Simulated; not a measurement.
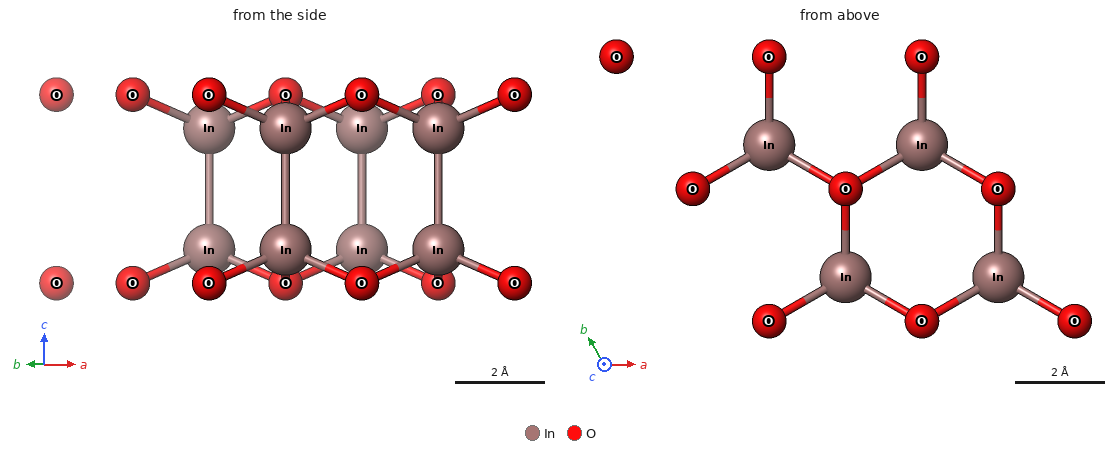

A ball-and-stick picture of a periodic slab, seen from the side and from above. The surface normal points up in side views; the vacuum is left out. 2×2 cells are drawn in the plane, with atoms at the edges repeated.

The cell holds 2 In, 2 O.

Question: Which species face the vacuum on either side?

Answer: The top face ends in O, the bottom face in O. The two faces are alike.

Question: How thick is it?

Answer: About 4.3 Å from the lowest to the highest atom.

Question: Name the atomic layers in order from the top face down.

Answer: Four planes: O / In / In / O.

Question: How do the atoms link up?

Answer: Each In atom has three O and one In in a distorted tetrahedral arrangement (about 2.1 Å to O, 2.7 Å to In) around it. Around each O lie three In in a trigonal pyramidal arrangement at about 2.1 Å. The bonds build InO layers parallel to the surface.

Provenance: a structure listed in the Materials Project. The cell was then strained or its atoms displaced on purpose. The program was used for an electronic-structure calculation on it.

Time and hardware: the PBEsol single point behind this (4 atoms in its input) took 17 s (wall time) on one thread of Intel Xeon Platinum 8259CL (Skylake/Cascade Lake), with a peak memory of 0.46 GiB. The host was shared, so the time is rough. The program was a development build.
